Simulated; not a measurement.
## The energy per atom of Ti2Sn3 (P2_1/c)

A reference phase for chemical potentials: Ti2Sn3 (P2_1/c).

Method: plane-wave PAW DFT, r2SCAN; relaxation of a reference phase for chemical potentials; PAW set soft_1.

### 1. The structure

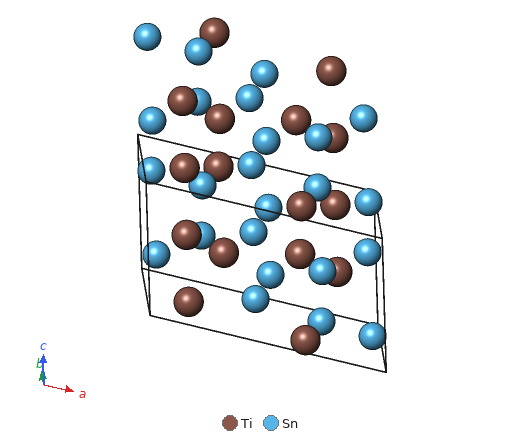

The cell as given, slightly off an axis (titanium brown, tin blue). 1×1×2 cells are drawn.

### 2. Reference phase

Cell and atoms are relaxed together, until forces and stress fall under their thresholds.

File r2scan/input.yaml:

```yaml
crystal:
  lattice:
    - [10.4376676, 0.0, 0.0]
    - [0.0, 7.0297936, 0.0]
    - [-1.7001915, 0.0, 5.7193679]
  atoms:
    - { symbol: Ti, position: [0.66124215, 0.45303873, 0.58046263] }
    - { symbol: Ti, position: [0.17363018, 0.25019768, 0.58756892] }
    - { symbol: Ti, position: [0.82636982, 0.75019768, 0.91243108] }
    - { symbol: Ti, position: [0.82636982, 0.74980232, 0.41243108] }
    - { symbol: Ti, position: [0.66124215, 0.04696127, 0.08046263] }
    - { symbol: Ti, position: [0.17363018, 0.24980232, 0.08756892] }
    - { symbol: Ti, position: [0.33875785, 0.54696127, 0.41953737] }
    - { symbol: Ti, position: [0.33875785, 0.95303873, 0.91953737] }
    - { symbol: Sn, position: [0.94866586, 0.42898986, 0.72434285] }
    - { symbol: Sn, position: [0.25728975, 0.92672236, 0.37921006] }
    - { symbol: Sn, position: [0.94866586, 0.07101014, 0.22434285] }
    - { symbol: Sn, position: [0.05133414, 0.92898986, 0.77565715] }
    - { symbol: Sn, position: [0.54070302, 0.75071936, 0.76978878] }
    - { symbol: Sn, position: [0.74271025, 0.07327764, 0.62078994] }
    - { symbol: Sn, position: [0.25728975, 0.57327764, 0.87921006] }
    - { symbol: Sn, position: [0.45929698, 0.25071936, 0.73021122] }
    - { symbol: Sn, position: [0.05133414, 0.57101014, 0.27565715] }
    - { symbol: Sn, position: [0.54070302, 0.74928064, 0.26978878] }
    - { symbol: Sn, position: [0.45929698, 0.24928064, 0.23021122] }
    - { symbol: Sn, position: [0.74271025, 0.42672236, 0.12078994] }
basis:
  ecutwfc: 500
  xc_grid: 2
hamiltonian:
  xc: r2scan
  pseudopotentials: { kind: paw, paw: { folder: soft_1 } }
kpoints:
  mp_grid: { grid: [4, 6, 7] }
scf:
  occupations: { method: fermi_dirac, width: 0.05 }
  max_iter: 150
output:
  forces: true
  stress: true
relax:
  f_tol: 0.01
  max_steps: 60
  cell: {}
checkpoint:
  write: "../r2scan.run"
  compress: false
  write_wavefunctions: false
  write_every: 100000
```

The run is started by

```sh
dft run input.yaml --threads 4 --pin off --max-ram 6594MiB --backend cpu --events-out ev --progress --plain --runs-dir out
```

Numbers of over 12 decimals in the logs are rounded to 6 here.

The program printed:

```text
[... repeated set-up lines and file paths are left out, and long positions are rounded to six places ...]
Engine: dft, aarch64-unknown-linux-gnu
Pseudopotentials: kind: paw
Pseudopotential: Ti, paw, valence charge 12, recommended cutoff 500 eV (meta_gga), soft_1/Ti.paw
Pseudopotential: Sn, paw, valence charge 14, recommended cutoff 500 eV (meta_gga), soft_1/Sn.paw
Functional definition: r2SCAN
  parameter k0 = 0.174
  parameter k1 = 0.065
  parameter a1 = 4.9479
  exchange = r2scan_x(k0 = k0, k1 = k1, a1 = a1)
  correlation = r2scan_c
Crystal: 20 atoms, lattice volume = 419.657 Å³
Basis set: ecut = 500 eV, 10627 PW (Γ), exchange–correlation on 160×108×90 points (8 copies of the dense FFT grid, shifted against one another)
Bands: 159, of which v1, the nominal top of the filled ones, is band 132 counted from 1 (131 counted from 0)
Symmetry: 4 space group operations
Space group: P21/c (ITA 14), of the structure as read, at distance tolerance 7.5e-5 Å
k-points: 60 of 168
Non-local potential: Ti, projectors of the file, l = 0: 3, l = 1: 2, l = 2: 3, l = 3: 1
Non-local potential: Sn, projectors of the file, l = 0: 2, l = 1: 2, l = 2: 2, l = 3: 1
PAW form: soft (Blöchl's): semilocal exchange-correlation on the pseudo side does not see the compensation charge
PAW frozen core: Ti, regenerated for the run's functional (the file was generated under x = pbe(κ = 0.804, μ = 0.219515), c = pbe(β = 0.066725))
PAW frozen core: Sn, regenerated for the run's functional (the file was generated under x = pbe(κ = 0.804, μ = 0.219515), c = pbe(β = 0.066725))
PAW one-centre angular grid: Ti, 590 points (default); XC on 160 Gauss nodes
PAW one-centre angular grid: Sn, 590 points (default); XC on 160 Gauss nodes
Initial density: superposition of atomic densities (chi_scale 0.1, normalization cell, long waves kept (reshape's long-wave potential 0.01 eV rms))
Initial wavefunctions: pseudopotential atomic-orbital guess
Functional: x = r2scan, c = r2scan; τ floored in thin density (d = 2e-4 eV/Å³)
SCF iter   1: F=—  HF=-92516.334195 eV  |F-HF|=—  |Δ(HF+E_count)|=         —  Δρ=6.70e-2  dr2=6.81e1  dr2_τ=5.85e-1  ethr=3.10e-3  ⟨swp⟩=6.0  Hψ=33520  notcnv=0  defer=30
preconditioner: auto → Kerker (q_TF=auto, 2.525 Å⁻¹)  [metal: Δε(μ)=0.017 eV  Ē_g=14.639 eV  σ=0.050 eV  W_gap=0.08  n_scr=110 (ndim 8)  ℏωp=25.6 eV  f_vac=0.000  D(μ)=6.60/eV (n_scr^D=38)]
SCF iter   2: F=—  HF=-92507.684712 eV  |F-HF|=—  |Δ(HF+E_count)|=    8.65e0  Δρ=4.09e-2  dr2=1.37e1  dr2_τ=7.31e-1  ethr=3.10e-3  ⟨swp⟩=3.4  Hψ=22173  notcnv=0  defer=428
SCF iter   3: F=—  HF=-92506.967638 eV  |F-HF|=—  |Δ(HF+E_count)|=   7.17e-1  Δρ=2.98e-2  dr2=1.13e1  dr2_τ=2.54e-1  ethr=3.10e-3  ⟨swp⟩=3.3  Hψ=25163  notcnv=0  defer=545
SCF iter   4: F=—  HF=-92506.139635 eV  |F-HF|=—  |Δ(HF+E_count)|=   8.28e-1  Δρ=2.21e-2  dr2=5.24e0  dr2_τ=1.98e-1  ethr=3.10e-3  ⟨swp⟩=3.0  Hψ=21364  notcnv=0  defer=618
SCF iter   5: F=—  HF=-92505.630464 eV  |F-HF|=—  |Δ(HF+E_count)|=   5.09e-1  Δρ=5.15e-3  dr2=1.63e-1  dr2_τ=4.96e-3  ethr=1.99e-3  ⟨swp⟩=3.2  Hψ=12742  notcnv=0  defer=625
SCF iter   6: F=—  HF=-92505.652432 eV  |F-HF|=—  |Δ(HF+E_count)|=   2.20e-2  Δρ=3.38e-3  dr2=1.01e-1  dr2_τ=2.26e-3  ethr=6.19e-5  ⟨swp⟩=2.9  Hψ=13724  notcnv=0  defer=599
SCF iter   7: F=—  HF=-92505.653965 eV  |F-HF|=—  |Δ(HF+E_count)|=   1.53e-3  Δρ=1.23e-3  dr2=1.24e-2  dr2_τ=4.78e-4  ethr=3.82e-5  ⟨swp⟩=2.5  Hψ=11442  notcnv=0  defer=592
SCF iter   8: F=—  HF=-92505.654925 eV  |F-HF|=—  |Δ(HF+E_count)|=   9.60e-4  Δρ=3.88e-4  dr2=1.10e-3  dr2_τ=1.10e-5  ethr=4.69e-6  ⟨swp⟩=2.0  Hψ=10007  notcnv=0  defer=591
SCF iter   9: F=—  HF=-92505.655105 eV  |F-HF|=—  |Δ(HF+E_count)|=   1.81e-4  Δρ=1.79e-4  dr2=2.44e-4  dr2_τ=4.53e-6  ethr=4.17e-7  ⟨swp⟩=2.0  Hψ=11419  notcnv=0  defer=591
SCF iter  10: F=—  HF=-92505.655099 eV  |F-HF|=—  |Δ(HF+E_count)|=   6.68e-6  Δρ=2.12e-5  dr2=2.81e-6  dr2_τ=3.95e-8  ethr=9.23e-8  ⟨swp⟩=2.0  Hψ=10004  notcnv=0  defer=591
SCF iter  11: F=—  HF=-92505.655159 eV  |F-HF|=—  |Δ(HF+E_count)|=   6.02e-5  Δρ=9.39e-6  dr2=5.65e-7  dr2_τ=2.16e-8  ethr=1.06e-9  ⟨swp⟩=2.0  Hψ=15435  notcnv=0  defer=591
SCF iter  12: F=-92505.655159 eV  HF=-92505.655159 eV  |F-HF|=1.06e-8  |Δ(HF+E_count)|=   3.15e-8  Δρ=3.27e-6  dr2=7.93e-8  dr2_τ=1.26e-9  ethr=3.79e-11  ⟨swp⟩=2.8  Hψ=37118  notcnv=0
SCF 1 converged in 12 iterations: F = -92505.655159 eV  dr2 = 7.93e-8
  greatest PAW one-centre occupation: 1.000 electrons in one spin orbital (limit 2), on the Ti atom at site 5 (counted from 0), in its partial waves of l = 0
relax step   1: F+E_penalty+E_count = -92505.65515891 eV  Δ(F+E_penalty+E_count) = +0.000e0 eV  max|allowed force component| = 4.681e-2 eV/Å  Δτ_max = 0.0000 Å  P = -0.123 GPa  Ω = 419.657 Å³  (12 SCF iters, dr2 threshold 1.00e-7 eV, accepted)
[... the SCF cycles and remarks between the steps are left out from here to the last step ...]
relax step   2: F+E_penalty+E_count = -92505.65432350 eV  Δ(F+E_penalty+E_count) = +8.354e-4 eV  max|allowed force component| = 6.600e-2 eV/Å  Δτ_max = 0.0107 Å  P = +0.201 GPa  Ω = 418.171 Å³  energy of the carried Pulay correction = +3.693e-4 eV  (8 SCF iters, dr2 threshold 1.37e-7 eV, rejected (line search))
relax step   3: F+E_penalty+E_count = -92505.65668524 eV  Δ(F+E_penalty+E_count) = -1.526e-3 eV  max|allowed force component| = 1.651e-3 eV/Å  Δτ_max = 0.0052 Å  P = -0.006 GPa  Ω = 419.106 Å³  energy of the carried Pulay correction = +1.368e-4 eV  (12 SCF iters, accepted)
Initial wavefunctions: pseudopotential atomic-orbital guess (no wavefunctions were taken with the density)
iter 1 solved again at ethr=1.67e-7 eV; its pass at ethr=3.10e-3 eV (dr2=4.42e-4 eV) is discarded
SCF iter   1: F=—  HF=-92505.656507 eV  |F-HF|=—  |Δ(HF+E_count)|=         —  Δρ=2.28e-6  dr2=2.99e-9  dr2_τ=1.93e-8  ethr=1.67e-7  ⟨swp⟩=4.0  Hψ=59564  notcnv=0
eigensolver tolerance schedule: the retry pair's looser diagonalisation over-reported the residual by 147882.26 of it (diagonalisation noise at an unbounded share of the residual, at the tolerance the schedule requests for it); [...]
SCF iter   2: F=—  HF=-92505.656553 eV  |F-HF|=—  |Δ(HF+E_count)|=   4.64e-5  Δρ=1.29e-6  dr2=1.45e-9  dr2_τ=9.50e-10  ethr=1.13e-12  ⟨swp⟩=4.6  Hψ=28306  notcnv=0
SCF iter   3: F=—  HF=-92505.656553 eV  |F-HF|=—  |Δ(HF+E_count)|=   2.04e-9  Δρ=5.28e-7  dr2=2.42e-10  dr2_τ=1.18e-10  ethr=1.00e-12  ⟨swp⟩=2.0  Hψ=10743  notcnv=0
SCF iter   4: F=—  HF=-92505.656553 eV  |F-HF|=—  |Δ(HF+E_count)|=  4.66e-10  Δρ=2.87e-7  dr2=8.19e-10  dr2_τ=2.81e-11  ethr=1.00e-12  ⟨swp⟩=4.0  Hψ=28112  notcnv=0  recentre
SCF iter   5: F=-92505.656553 eV  HF=-92505.656553 eV  |F-HF|=1.46e-11  |Δ(HF+E_count)|=  8.73e-11  Δρ=6.03e-8  dr2=7.30e-12  dr2_τ=2.01e-12  ethr=1.00e-12  ⟨swp⟩=3.0  Hψ=28150  notcnv=0
SCF 4 converged in 5 iterations: F = -92505.656553 eV  dr2 = 7.30e-12
relax step   4: F+E_penalty+E_count = -92505.65655318 eV  Δ(F+E_penalty+E_count) = +1.321e-4 eV  max|allowed force component| = 1.652e-3 eV/Å  Δτ_max = 0.0000 Å  P = -0.006 GPa  Ω = 419.106 Å³  stress off target by 1.08e-2 GPa  SCF on the basis re-selected at this cell (its energy is not comparable with the rows above)  (5 SCF iters)
basis re-selected at this cell: Δ(F+E_penalty+E_count) = +1.321e-4 eV, ΔP = -0.000 GPa vs the last step (what re-selecting the basis moved, of the pressure what is left beyond the Pulay correction that the steps carried, after the strain that the cell walked [...]
SCF converged after 5 iterations
Free energy (F): -92505.656553 eV
Harris-Foulkes:  -92505.656553 eV  (|F-HF|=1.46e-11)
Internal energy: -92505.587595 eV  (E = F + TS)
E sigma→0 (E₀):  -92505.622074 eV
Entropy (-TS):   -0.068959 eV (-3.448 meV/atom)
Fermi energy:    13.131486 eV
--- Per-component energies (eV) ---
  E_band       = -2082.803335
  E_kinetic    = 4264.225697
  E_local      = -18077.313440  (includes V_loc(G=0)·N_el)
  E_nonlocal   = 2220.620047
  E_hartree    = 8560.082844
  E_xc         = -2283.691630
  E_vxc        = -2314.403165  (∫ρ·V_xc dr)
  E_paw        = -61147.364427  (= ΣΔE_a)
  E_vpaw       = -5446.091114  (= ΣTr[D̂ρ^β])
  E_aug_tail   = 0.000964  (compensation charges beyond the density's cutoff)
  E_vtau       = 149.991945  (kinetic-family band-sum trace: ∫τ·v_τ [+ j·A + Jᵃ·Aᵃ] dr)
  E_ewald      = -26048.943853
  E_core_change = 6.796204  (= ΣΔE_core)
  E_smearing   = -0.068959  (= −TS)
  E_closure    = 0.000000  (closes the sum)
  Σ components = -92505.656553   (vs F -92505.656553, Δ=0.00e0)
--- Forces (eV/Å), atoms counted from 1 ---
  atom   1  Ti     0.00054853     0.00059616    -0.00021900
  atom   2  Ti     0.00089148     0.00163670    -0.00075207
  atom   3  Ti    -0.00089148     0.00163670     0.00075207
  atom   4  Ti    -0.00089148    -0.00163670     0.00075207
  atom   5  Ti     0.00054853    -0.00059616    -0.00021900
  atom   6  Ti     0.00089148    -0.00163670    -0.00075207
  atom   7  Ti    -0.00054853    -0.00059616     0.00021900
  atom   8  Ti    -0.00054853     0.00059616     0.00021900
  atom   9  Sn    -0.00047284    -0.00019878     0.00165164
  atom  10  Sn     0.00115085    -0.00002937    -0.00088973
  atom  11  Sn    -0.00047284     0.00019878     0.00165164
  atom  12  Sn     0.00047284    -0.00019878    -0.00165164
  atom  13  Sn     0.00019296    -0.00156654     0.00052228
  atom  14  Sn    -0.00115085     0.00002937     0.00088973
  atom  15  Sn     0.00115085     0.00002937    -0.00088973
  atom  16  Sn    -0.00019296    -0.00156654    -0.00052228
  atom  17  Sn     0.00047284     0.00019878    -0.00165164
  atom  18  Sn     0.00019296     0.00156654     0.00052228
  atom  19  Sn    -0.00019296     0.00156654    -0.00052228
  atom  20  Sn    -0.00115085    -0.00002937     0.00088973
  max |Σ_I F_I| component: 1.08e-19 eV/Å
--- Stress (GPa, compression-positive) ---
       -0.004498       0.000000      -0.004814
        0.000000      -0.006090       0.000000
       -0.004814       0.000000      -0.007175
  P = ⅓ Tr σ = -0.0059 GPa (-0.059 kbar)
--- Relaxed structure (3 steps of the walk, 2 accepted, 1 SCFs on fresh bases) ---
  F+E_penalty+E_count = -92505.65655318 eV   max|allowed force component| = 1.652e-3 eV/Å   (the final SCF, on the basis selected at the relaxed cell)
  cell:  # Å, volume = 419.1059 Å³
    - [10.434742, -1.3010696708924883e-18, -0.0058595]
    - [-8.762734737398725e-19, 7.023256, -1.5924406873615993e-19]
    - [-1.702926, 0, 5.719739]
  atoms:
    - { symbol: Ti, position: [0.661340, 0.452730, 0.580562] }
    - { symbol: Ti, position: [0.173688, 0.249976, 0.586986] }
    - { symbol: Ti, position: [0.826312, 0.749976, 0.913014] }
    - { symbol: Ti, position: [0.826312, 0.750024, 0.413014] }
    - { symbol: Ti, position: [0.661340, 0.047270, 0.080562] }
    - { symbol: Ti, position: [0.173688, 0.250024, 0.086986] }
    - { symbol: Ti, position: [0.338660, 0.547270, 0.419438] }
    - { symbol: Ti, position: [0.338660, 0.952730, 0.919438] }
    - { symbol: Sn, position: [0.948719, 0.428690, 0.724197] }
    - { symbol: Sn, position: [0.257407, 0.926317, 0.378881] }
    - { symbol: Sn, position: [0.948719, 0.071310, 0.224197] }
    - { symbol: Sn, position: [0.051281, 0.928690, 0.775803] }
    - { symbol: Sn, position: [0.540469, 0.750139, 0.770045] }
    - { symbol: Sn, position: [0.742593, 0.073683, 0.621119] }
    - { symbol: Sn, position: [0.257407, 0.573683, 0.878881] }
    - { symbol: Sn, position: [0.459531, 0.250139, 0.729955] }
    - { symbol: Sn, position: [0.051281, 0.571310, 0.275803] }
    - { symbol: Sn, position: [0.540469, 0.749861, 0.270045] }
    - { symbol: Sn, position: [0.459531, 0.249861, 0.229955] }
    - { symbol: Sn, position: [0.742593, 0.426317, 0.121119] }
```

It took 11 min on 4 threads of Arm Neoverse V1, shared host; peak memory 4.3 GiB.

Step by step:

```csv
step,energy less that of the first step (eV),largest force component (eV/Å),pressure (GPa),volume (Å³)
1,0.0000,0.0468,-0.12,419.66
2,0.0008,0.0660,0.20,418.17
3,-0.0015,0.0017,-0.01,419.11
4*,-0.0014,0.0017,-0.01,419.11
```

Relaxation steps marked * repeat the geometry before them on a plane-wave basis chosen anew for their cell, so energy and pressure can jump there. Relaxation step 2 was tried and not accepted.

The run keeps the 4 symmetry operations that it works with, so distortions that break them were not tested.

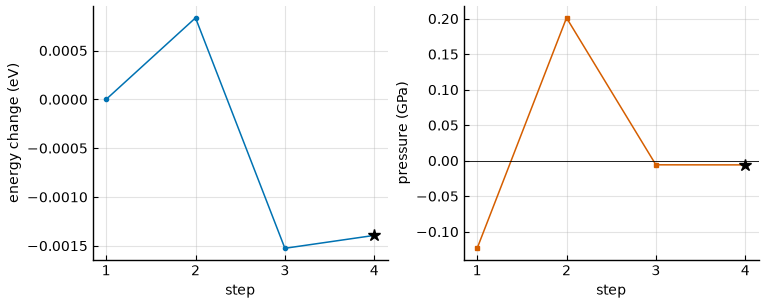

Energy and pressure along the relaxation. Stars mark steps on a basis chosen anew.

```csv
cell as run,before,after,change
a (Å),10.438,10.435,-0.0 %
b (Å),7.030,7.023,-0.1 %
c (Å),5.967,5.968,+0.0 %
β (°),106.56,106.61,+0.1 %
volume (Å³/atom),20.98,20.96,-0.1 %
```

Final coordinates:

```
Ti Sn
1.0
    10.43474    0.00000   -0.00586
     0.00000    7.02326    0.00000
    -1.70293    0.00000    5.71974
Ti Sn
8 12
Cartesian
  5.9123 3.1796 3.3168
  0.8128 1.7556 3.3564
  7.0676 5.2673 5.2174
  7.9190 5.2676 2.3575
  6.7637 0.3320 0.4569
  1.6643 1.7560 0.4965
  2.8196 3.8436 2.3971
  1.9681 6.6913 5.2570
  8.6664 3.0108 4.1367
  2.0408 6.5058 2.1656
  9.5178 0.5008 1.2768
  -0.7860 6.5224 4.4371
  4.3283 5.2684 4.4013
  6.6910 0.5175 3.5483
  1.1893 4.0291 5.0255
  3.5520 1.7568 4.1725
  0.0654 4.0125 1.5772
  5.1798 5.2665 1.5414
  4.4035 1.7548 1.3126
  7.5425 2.9941 0.6884
```

Numbers from this step:

* energy per atom on the program's zero: -4625.2811 eV

The cell shrank by 0.1 % in volume. First to last step the energy falls by 0.001 eV, across changes of basis; the largest move, 0.005 Å, is that of Sn18 and 3 other atoms alike.

### 3. What came out

```json
{
 "formation energy from Ti (hcp) and Sn (alpha-Sn (diamond))": "-0.309 eV/atom",
 "volume per atom, start and end": "20.98 and 20.96 Å³",
 "cell vectors at the end, lengths": "10.435, 7.023, 5.968 Å"
}
```

In words: The cell shrank by 0.1 % in volume. First to last step the energy falls by 0.001 eV, across changes of basis; the largest move, 0.005 Å, is that of Sn18 and 3 other atoms alike. The energy per atom is on the program's own zero and has a meaning only in differences between runs alike.

[Logs are printed without paths, hosts, clocks, repeated set-up lines and the standing remarks that a program may print on its own settings, such as how far it seeks lower states.]

[Elemental Th, Pa, Ac and Ra were run at their measured lattice, without relaxation.]

[Hosts, paths, dates, database ids (printed as entryN), source tags and the programs' standing remarks are cut or masked in the printed files.]
